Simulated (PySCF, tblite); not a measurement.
# CH₄O: changes of charge

What do calculations give for the changes of charge of CH₄O (`CO`)?

Computed with tblite 0.8.0 and PySCF 2.14.0 and routines of our own; the level stands in each step. Atoms count from 0.

**The experiment to reproduce.**

NIST CCCBDB values in ase.data.cccbdb_ip reports, for the gas of CH4O: ionisation energy 10.96 eV (vertical); ionisation energy 10.84 eV (adiabatic).

The runs below are set against these values where they give the same quantity.

### 1 The starting structure

6 atoms, charge 0, multiplicity 1; geometry from: start built from the parent or by distance geometry.

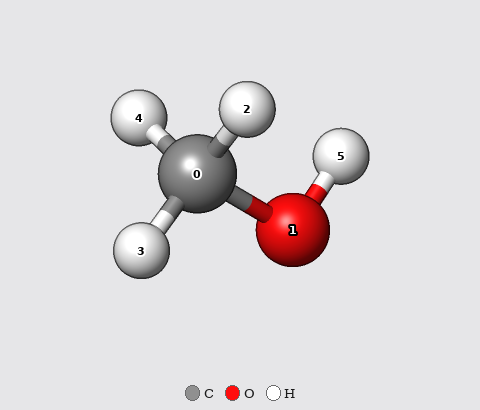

The starting geometry (carbon grey, oxygen red, hydrogen white).

### 2 Relaxing the molecule with GFN2-xTB

The job: settings as JSON, then the geometry in Å.

```
{"job": {"kind": "relax", "xc": "GFN2-xTB", "basis": "xTB"}, "charge": 0, "multiplicity": 1}
C     -0.380800    -0.017100    -0.008100
O      0.874300    -0.419400    -0.419400
H     -0.376200    -0.127200     1.109900
H     -1.120600    -0.649200    -0.530900
H     -0.486800     1.047600    -0.293600
H      1.496300     0.169300     0.098900
```

The run is started by

```console
OMP_NUM_THREADS=1 python redox_run.py task.json out
```

This one command runs all jobs of the session in turn.

The log of the run:

```text
step      E/eV     max force
  0    -223.66620    2.107
  1    -223.74555    0.814
  2    -223.77462    0.591
  3    -223.81983    0.425
  4    -223.82683    0.355
  5    -223.83480    0.351
  6    -223.83998    0.320
  7    -223.84251    0.132
  8    -223.84318    0.095
  9    -223.84352    0.054
 10    -223.84375    0.052
 11    -223.84388    0.026
 12    -223.84393    0.017
 13    -223.84394    0.011
 14    -223.84395    0.012
 15    -223.84397    0.014
 16    -223.84398    0.014
 17    -223.84400    0.014
 18    -223.84402    0.019
 19    -223.84404    0.022
 20    -223.84406    0.019
 21    -223.84408    0.013
 22    -223.84408    0.004
```

Along the way:

| step | energy from step 0 (eV) | largest force (eV/Å) |
| --- | --- | --- |
| 0 | 0.0000 | 2.1069 |
| 1 | -0.0794 | 0.8138 |
| 2 | -0.1084 | 0.5913 |
| 3 | -0.1536 | 0.4254 |
| 4 | -0.1606 | 0.3550 |
| 5 | -0.1686 | 0.3511 |
| 6 | -0.1738 | 0.3197 |
| 7 | -0.1763 | 0.1320 |
| 8 | -0.1770 | 0.0948 |
| 9 | -0.1773 | 0.0537 |
| 10 | -0.1775 | 0.0517 |
| 11 | -0.1777 | 0.0265 |
| 12 | -0.1777 | 0.0168 |
| 13 | -0.1777 | 0.0112 |
| 14 | -0.1778 | 0.0122 |
| 15 | -0.1778 | 0.0144 |
| 16 | -0.1778 | 0.0142 |
| 17 | -0.1778 | 0.0136 |
| 18 | -0.1778 | 0.0188 |
| 19 | -0.1778 | 0.0223 |
| 20 | -0.1779 | 0.0186 |
| 21 | -0.1779 | 0.0127 |
| 22 | -0.1779 | 0.0037 |

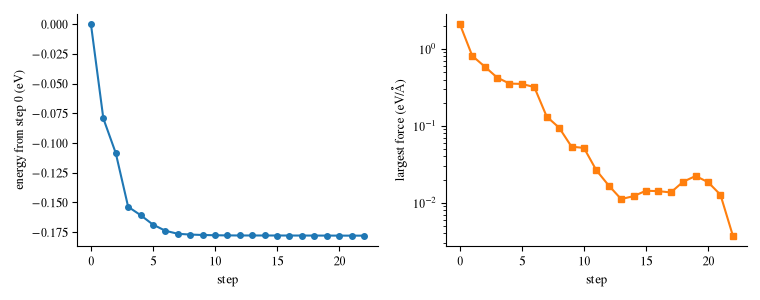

Energy and largest force along the relaxation.

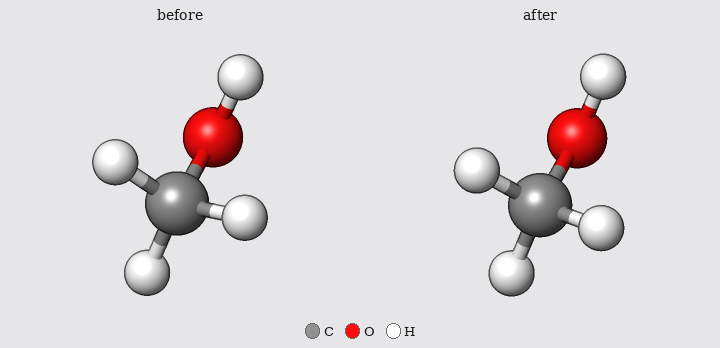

The geometry before (left) and after (right).

Distances of close pairs at the start and the end, largest changes first:

| bond | before (Å) | after (Å) | change (Å) |
| --- | --- | --- | --- |
| O1–H5 | 1.001 | 0.963 | -0.038 |
| C0–H2 | 1.123 | 1.095 | -0.028 |
| C0–O1 | 1.381 | 1.406 | +0.026 |
| C0–H3 | 1.105 | 1.088 | -0.016 |
| C0–H4 | 1.107 | 1.095 | -0.012 |

The next job starts from the end point, and lists it.

### 3 Harmonic vibrations with GFN2-xTB

The job: settings as JSON, then the geometry in Å.

```
{"job": {"kind": "ir", "xc": "GFN2-xTB", "basis": "xTB"}, "charge": 0, "multiplicity": 1}
C     -0.361582     0.001303     0.009787
O      0.915042    -0.416828    -0.405979
H     -0.494236    -0.115248     1.090892
H     -1.078634    -0.635993    -0.504234
H     -0.555053     1.044530    -0.262466
H      1.580708     0.126217     0.028851
```

The log of the run:

```text
mode    cm-1     km/mol
  1     373.6    152.29
  2    1030.9     86.43
  3    1091.3     25.84
  4    1140.2      2.85
  5    1314.6     67.99
  6    1416.5      3.39
  7    1485.2      4.70
  8    1489.7      1.38
  9    2919.4     68.14
 10    2938.9     54.81
 11    3034.2     17.68
 12    3558.7      7.80
ZPE 130.353  H(298)-E 141.433  G(298)-E 70.778 kJ/mol  S 236.98 J/(mol K)
```

The strongest bands and the atoms that carry them (share of the mass-weighted mode):

| cm⁻¹ | km/mol | atoms |
| --- | --- | --- |
| 374 | 152.3 | H5 74 % |
| 1031 | 86.4 | H3 36 %, H5 25 %, O1 13 %, C0 11 % |
| 1091 | 25.8 | C0 45 %, O1 33 %, H5 11 % |
| 1315 | 68.0 | H5 54 %, C0 13 %, H3 13 %, O1 11 % |
| 2919 | 68.1 | H2 46 %, H4 45 % |
| 2939 | 54.8 | H4 49 %, H2 47 % |
| 3034 | 17.7 | H3 93 % |
| 3559 | 7.8 | H5 94 % |

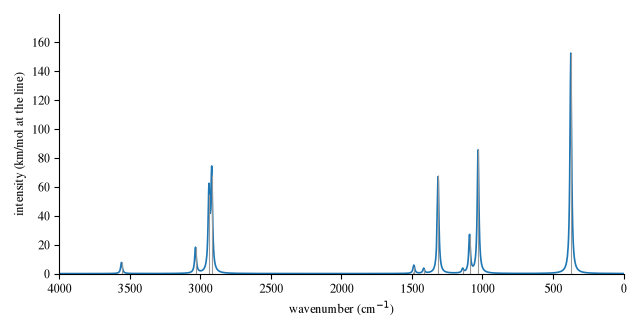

The infrared spectrum from these modes, unscaled. Lines are broadened to a width of 14 cm⁻¹ (Lorentzian).

### 4 Optimising the geometry at PBE0-D3(BJ)/def2-SVP

The job, as its differences from that of step 3:

```diff
@@ -1,2 +1,2 @@
-{"job": {"kind": "ir", "xc": "GFN2-xTB", "basis": "xTB"}, "charge": 0, "multiplicity": 1}
+{"job": {"xc": "PBE0", "basis": "def2-SVP", "d3": "d3bj", "grid": 1, "kind": "geom"}, "charge": 0, "multiplicity": 1}
 C     -0.361582     0.001303     0.009787
```

The log of the run:

```text
step   0  E = -115.49965673  max force = 0.018833
step   1  E = -115.50022481  max force = 0.003003
step   2  E = -115.50023535  max force = 0.000176
optimisation converged
```

Run time: 1.3 s. Hardware: 1 thread of Arm Neoverse V2, shared host.

The steps of the relaxation:

| step | energy from step 0 (eV) | largest force component (eV/Å) |
| --- | --- | --- |
| 0 | 0.0000 | 0.9684 |
| 1 | -0.0155 | 0.1544 |
| 2 | -0.0157 | 0.0091 |

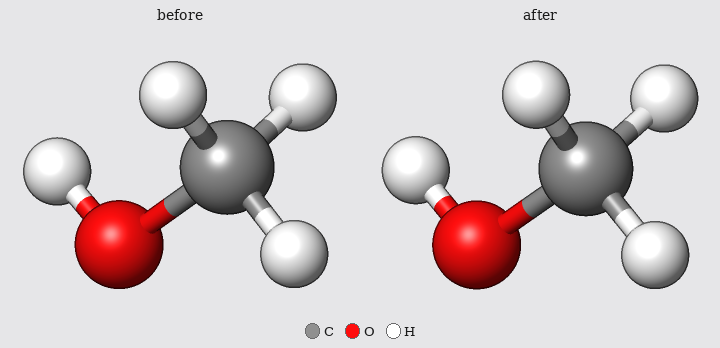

The geometry before (left) and after (right).

Close pairs (by a distance rule), those that changed most:

| bond | before (Å) | after (Å) | change (Å) |
| --- | --- | --- | --- |
| C0–H4 | 1.095 | 1.108 | +0.013 |
| C0–H2 | 1.095 | 1.108 | +0.013 |
| C0–H3 | 1.088 | 1.100 | +0.012 |
| C0–O1 | 1.406 | 1.397 | -0.009 |
| O1–H5 | 0.963 | 0.962 | -0.001 |

The next job starts from the end point, and lists it.

| at the end point | value |
| --- | --- |
| point group (found at 0.08 Å tolerance) | Cs |
| rotational constants (GHz, main isotopes) | 127.5, 25.254, 24.360 |
| dipole moment (D) | 1.64 |

### 5 Harmonic vibrations (CH4O): PBE0-D3(BJ)/def2-SVP

The job: settings as JSON, then the geometry in Å.

```
{"job": {"xc": "PBE0", "basis": "def2-SVP", "d3": "d3bj", "grid": 2, "kind": "hessian"}, "charge": 0, "multiplicity": 1}
C     -0.341602    -0.008036     0.007169
O      0.928954    -0.404717    -0.417888
H     -0.497537    -0.128995     1.097672
H     -1.079888    -0.647119    -0.500059
H     -0.583004     1.041702    -0.253569
H      1.579417     0.149442     0.022940
```

The log of the run:

```text
coarse grid: 4656 points
cycle   1  E = -115.4183328846  dE =  6.192e-02  |g| = 5.665e-01  |ddm| = 2.148e+00
cycle   2  E = -115.3710922372  dE =  4.724e-02  |g| = 7.627e-01  |ddm| = 1.014e+00
cycle   3  E = -115.4789247499  dE = -1.078e-01  |g| = 3.889e-02  |ddm| = 6.075e-01
cycle   4  E = -115.4791869474  dE = -2.622e-04  |g| = 1.510e-02  |ddm| = 3.516e-02
cycle   5  E = -115.4792404392  dE = -5.349e-05  |g| = 3.734e-03  |ddm| = 1.487e-02
cycle   6  E = -115.4792435982  dE = -3.159e-06  |g| = 1.936e-04  |ddm| = 2.931e-03
final grid: 43904 points
cycle   7  E = -115.5002101809  dE = -9.183e-06  |g| = 6.370e-03  |ddm| = 1.293e-02
cycle   8  E = -115.5002050306  dE =  5.150e-06  |g| = 8.253e-03  |ddm| = 9.654e-03
cycle   9  E = -115.5002186309  dE = -1.360e-05  |g| = 5.181e-04  |ddm| = 5.474e-03
cycle  10  E = -115.5002186891  dE = -5.822e-08  |g| = 6.684e-05  |ddm| = 4.818e-04
cycle  11  E = -115.5002186900  dE = -9.001e-10  |g| = 7.620e-06  |ddm| = 4.887e-05
cycle  12  E = -115.5002186900  dE = -1.108e-11  |g| = 7.452e-07  |ddm| = 7.815e-06
converged SCF energy = -115.5002186900

mode    cm-1
  1     339.2
  2    1076.5
  3    1145.7
  4    1178.3
  5    1369.2
  6    1470.7
  7    1475.7
  8    1496.6
  9    2990.6
 10    3052.3
 11    3141.6
 12    3898.4
ZPE 135.386  H(298)-E 146.521  G(298)-E 75.728 kJ/mol  S 237.44 J/(mol K)
```

Run time: 7.7 s. Hardware: 1 thread of Arm Neoverse V2, shared host; peak memory 0.63 GiB.

Zero-point energy 135.39 kJ/mol (xTB gave 130.35).

### 6 Single point (CH₄O): wB97X-D3(BJ)/ma-def2-TZVP

Geometry: PBE0-D3(BJ)/def2-SVP.

The job: settings as JSON, then the geometry in Å.

```
{"job": {"kind": "sp", "xc": "wB97X", "basis": "ma-def2-TZVP", "d3": "d3bj", "grid": 2}, "charge": 0, "multiplicity": 1}
C     -0.341602    -0.008036     0.007169
O      0.928954    -0.404717    -0.417888
H     -0.497537    -0.128995     1.097672
H     -1.079888    -0.647119    -0.500059
H     -0.583004     1.041702    -0.253569
H      1.579417     0.149442     0.022940
```

The log of the run:

```text
coarse grid: 4656 points
cycle   1  E = -115.7527356279  dE =  6.414e-02  |g| = 5.553e-01  |ddm| = 1.452e+00
cycle   2  E = -115.7526168216  dE =  1.188e-04  |g| = 5.935e-01  |ddm| = 5.690e-01
cycle   3  E = -115.8091103456  dE = -5.649e-02  |g| = 2.979e-02  |ddm| = 2.631e-01
cycle   4  E = -115.8092805658  dE = -1.702e-04  |g| = 6.704e-03  |ddm| = 2.379e-02
cycle   5  E = -115.8092933859  dE = -1.282e-05  |g| = 1.611e-03  |ddm| = 9.290e-03
cycle   6  E = -115.8092940714  dE = -6.855e-07  |g| = 5.747e-04  |ddm| = 2.430e-03
final grid: 43904 points
cycle   7  E = -115.8077944732  dE = -2.206e-05  |g| = 3.579e-03  |ddm| = 1.605e-02
cycle   8  E = -115.8077945148  dE = -4.157e-08  |g| = 3.525e-03  |ddm| = 3.033e-03
cycle   9  E = -115.8077964434  dE = -1.929e-06  |g| = 2.415e-04  |ddm| = 1.477e-03
cycle  10  E = -115.8077964546  dE = -1.116e-08  |g| = 9.930e-05  |ddm| = 2.226e-04
cycle  11  E = -115.8077964569  dE = -2.391e-09  |g| = 1.522e-05  |ddm| = 6.216e-05
converged SCF energy = -115.8077964569
```

Wall time 0.91 s (1 thread of Arm Neoverse V2, shared host).

### 7 Single point (CH4O+ (doublet)): wB97X-D3(BJ)/ma-def2-TZVP

Geometry: PBE0-D3(BJ)/def2-SVP, that of another charge or spin state.

The job: settings as JSON, then the geometry in Å.

```
{"job": {"kind": "sp", "xc": "wB97X", "basis": "ma-def2-TZVP", "d3": "d3bj", "grid": 2}, "charge": 1, "multiplicity": 2}
C     -0.341602    -0.008036     0.007169
O      0.928954    -0.404717    -0.417888
H     -0.497537    -0.128995     1.097672
H     -1.079888    -0.647119    -0.500059
H     -0.583004     1.041702    -0.253569
H      1.579417     0.149442     0.022940
```

The log of the run:

```text
final grid: 43904 points
cycle   1  E = -115.3352717639  dE = -7.152e-03  |g| = 4.582e-01  |ddm| = 3.988e-01
cycle   2  E = -115.3183138190  dE =  1.696e-02  |g| = 4.986e-01  |ddm| = 3.669e-01
cycle   3  E = -115.4026069446  dE = -8.429e-02  |g| = 2.529e-02  |ddm| = 2.064e-01
cycle   4  E = -115.4030685752  dE = -4.616e-04  |g| = 1.356e-02  |ddm| = 2.040e-02
cycle   5  E = -115.4032488156  dE = -1.802e-04  |g| = 5.860e-03  |ddm| = 1.232e-02
cycle   6  E = -115.4033247668  dE = -7.595e-05  |g| = 1.766e-03  |ddm| = 1.102e-02
cycle   7  E = -115.4033334539  dE = -8.687e-06  |g| = 4.948e-04  |ddm| = 4.029e-03
cycle   8  E = -115.4033339504  dE = -4.965e-07  |g| = 1.272e-04  |ddm| = 9.533e-04
cycle   9  E = -115.4033339805  dE = -3.010e-08  |g| = 2.768e-05  |ddm| = 2.788e-04
cycle  10  E = -115.4033339817  dE = -1.237e-09  |g| = 7.563e-06  |ddm| = 4.851e-05
converged SCF energy = -115.4033339817
```

Run time: 1.9 s. Hardware: 1 thread of Arm Neoverse V2, shared host.

### 8 Optimising the geometry with GFN2-xTB

This step treats CH₄O+ (doublet), labelled `C[OH+]` (the label fixes atoms and charge, not where charge and spin sit).

The job: settings as JSON, then the geometry in Å.

```
{"job": {"kind": "relax", "xc": "GFN2-xTB", "basis": "xTB"}, "charge": 1, "multiplicity": 2}
C     -0.325400    -0.014200     0.001900
O      0.918200    -0.396100    -0.440900
H     -0.480100    -0.136600     1.100900
H     -1.082400    -0.632500    -0.520700
H     -0.586200     1.037900    -0.242200
H      1.568400     0.147700     0.014200
```

The log of the run:

```text
step      E/eV     max force
  0    -208.43699    2.229
  1    -208.53221    0.680
  2    -208.56046    0.663
  3    -208.59611    0.365
  4    -208.60396    0.253
  5    -208.60828    0.192
  6    -208.61261    0.270
  7    -208.61543    0.227
  8    -208.61671    0.104
  9    -208.61711    0.057
 10    -208.61728    0.047
 11    -208.61742    0.041
 12    -208.61756    0.040
 13    -208.61764    0.023
 14    -208.61766    0.013
 15    -208.61767    0.007
```

Relaxation path:

| step | energy from step 0 (eV) | largest force (eV/Å) |
| --- | --- | --- |
| 0 | 0.0000 | 2.2291 |
| 1 | -0.0952 | 0.6798 |
| 2 | -0.1235 | 0.6632 |
| 3 | -0.1591 | 0.3646 |
| 4 | -0.1670 | 0.2531 |
| 5 | -0.1713 | 0.1924 |
| 6 | -0.1756 | 0.2701 |
| 7 | -0.1784 | 0.2272 |
| 8 | -0.1797 | 0.1038 |
| 9 | -0.1801 | 0.0570 |
| 10 | -0.1803 | 0.0473 |
| 11 | -0.1804 | 0.0412 |
| 12 | -0.1806 | 0.0402 |
| 13 | -0.1806 | 0.0233 |
| 14 | -0.1807 | 0.0135 |
| 15 | -0.1807 | 0.0071 |

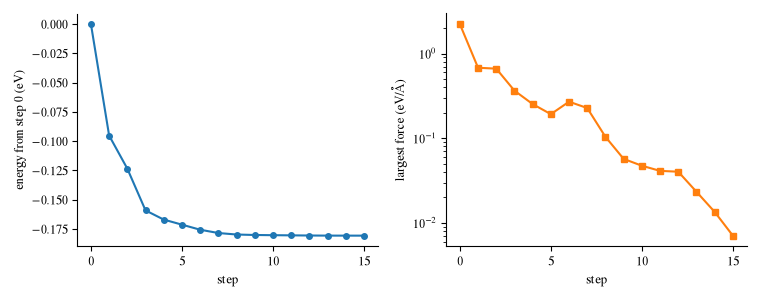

Energy and largest force along the relaxation.

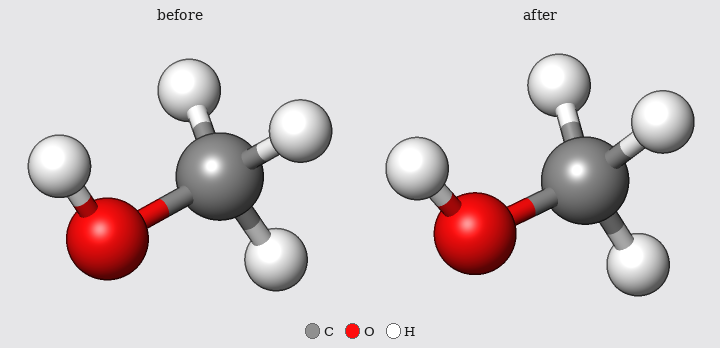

The geometry before (left) and after (right).

Distances of close pairs at the start and the end, largest changes first:

| bond | before (Å) | after (Å) | change (Å) |
| --- | --- | --- | --- |
| C0–O1 | 1.374 | 1.325 | -0.049 |
| O1–H5 | 0.962 | 0.982 | +0.020 |
| C0–H4 | 1.111 | 1.130 | +0.019 |
| C0–H2 | 1.117 | 1.128 | +0.012 |
| C0–H3 | 1.108 | 1.098 | -0.010 |

The next job starts from the end point, and lists it.

### 9 Infrared spectrum with GFN2-xTB

The job: settings as JSON, then the geometry in Å.

```
{"job": {"kind": "ir", "xc": "GFN2-xTB", "basis": "xTB"}, "charge": 1, "multiplicity": 2}
C     -0.343867    -0.050888    -0.035029
O      0.885060    -0.365743    -0.417535
H     -0.493496    -0.053524     1.083065
H     -1.072800    -0.685767    -0.556019
H     -0.596078     1.043916    -0.155232
H      1.633766     0.118262    -0.006134
```

The log of the run:

```text
mode    cm-1     km/mol
  1      77.5      8.56
  2     900.2     36.16
  3     992.4     67.29
  4    1144.1    167.11
  5    1178.1     31.11
  6    1194.3    240.36
  7    1257.8     82.56
  8    1374.6     15.44
  9    2495.0    166.95
 10    2634.4     43.69
 11    2955.5     34.31
 12    3248.5    168.79
ZPE 116.351  H(298)-E 128.757  G(298)-E 53.527 kJ/mol  S 252.32 J/(mol K)
```

The strongest bands and the atoms that carry them (share of the mass-weighted mode):

| cm⁻¹ | km/mol | atoms |
| --- | --- | --- |
| 900 | 36.2 | H4 43 %, H2 34 %, C0 16 % |
| 992 | 67.3 | H5 44 %, H3 21 %, H2 16 %, H4 13 % |
| 1144 | 167.1 | H3 57 %, H4 17 %, H5 13 % |
| 1194 | 240.4 | H2 33 %, H4 29 %, H5 18 %, C0 14 % |
| 1258 | 82.6 | O1 40 %, C0 24 %, H3 16 % |
| 2495 | 166.9 | H4 54 %, H2 39 % |
| 2634 | 43.7 | H2 55 %, H4 40 % |
| 3248 | 168.8 | H5 94 % |

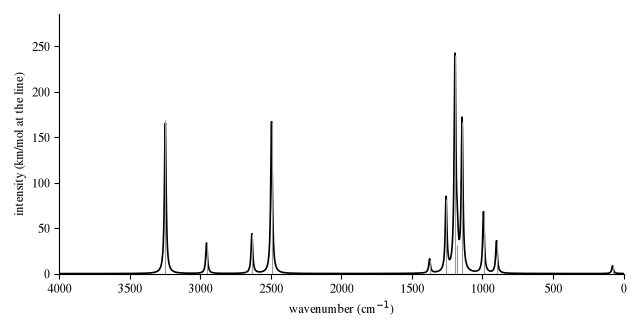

The infrared spectrum from these modes, unscaled. Lines are broadened to a width of 14 cm⁻¹ (Lorentzian).

### 10 Relaxing the molecule at PBE0-D3(BJ)/def2-SVP

This step treats CH4O+ (doublet), labelled `C[OH+]` (the label fixes atoms and charge, not where charge and spin sit).

The job, as its differences from that of step 9:

```diff
@@ -1,2 +1,2 @@
-{"job": {"kind": "ir", "xc": "GFN2-xTB", "basis": "xTB"}, "charge": 1, "multiplicity": 2}
+{"job": {"xc": "PBE0", "basis": "def2-SVP", "d3": "d3bj", "grid": 1, "kind": "geom"}, "charge": 1, "multiplicity": 2}
 C     -0.343867    -0.050888    -0.035029
```

The log of the run:

```text
step   0  E = -115.11465929  max force = 0.017215
step   1  E = -115.11580162  max force = 0.004668
step   2  E = -115.11583501  max force = 0.000598
step   3  E = -115.11583876  max force = 0.000304
optimisation converged
```

Wall time 2.5 s (1 thread of Arm Neoverse V2, shared host).

Relaxation path:

| step | energy from step 0 (eV) | largest force component (eV/Å) |
| --- | --- | --- |
| 0 | 0.0000 | 0.8852 |
| 1 | -0.0311 | 0.2400 |
| 2 | -0.0320 | 0.0308 |
| 3 | -0.0321 | 0.0156 |

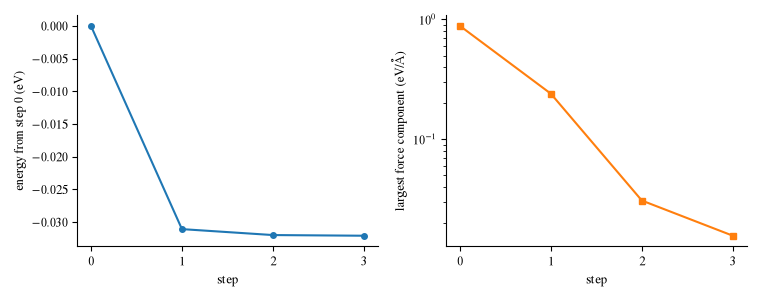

Energy and force, step by step.

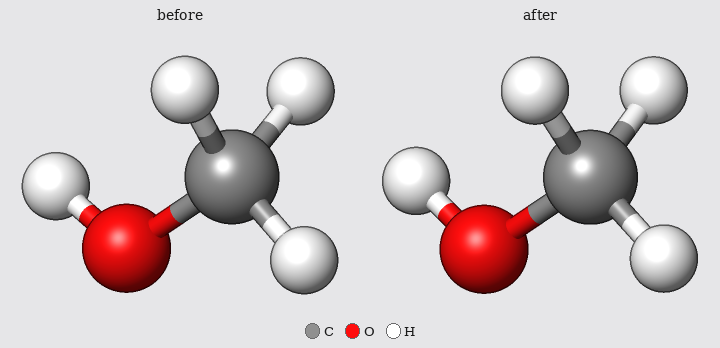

The geometry before (left) and after (right).

Distances of close pairs at the start and the end, largest changes first:

| bond | before (Å) | after (Å) | change (Å) |
| --- | --- | --- | --- |
| C0–O1 | 1.325 | 1.343 | +0.018 |
| C0–H4 | 1.130 | 1.137 | +0.007 |
| O1–H5 | 0.982 | 0.987 | +0.006 |
| C0–H2 | 1.128 | 1.133 | +0.005 |
| C0–H3 | 1.098 | 1.096 | -0.002 |

The final coordinates are the input of the step that follows.

| at the end point | value |
| --- | --- |
| point group (found at 0.08 Å tolerance) | Cs |
| rotational constants (GHz, main isotopes) | 124.2, 27.013, 25.354 |
| ⟨S²⟩ | 0.755 |

(Part 1 of 3 ends here.)
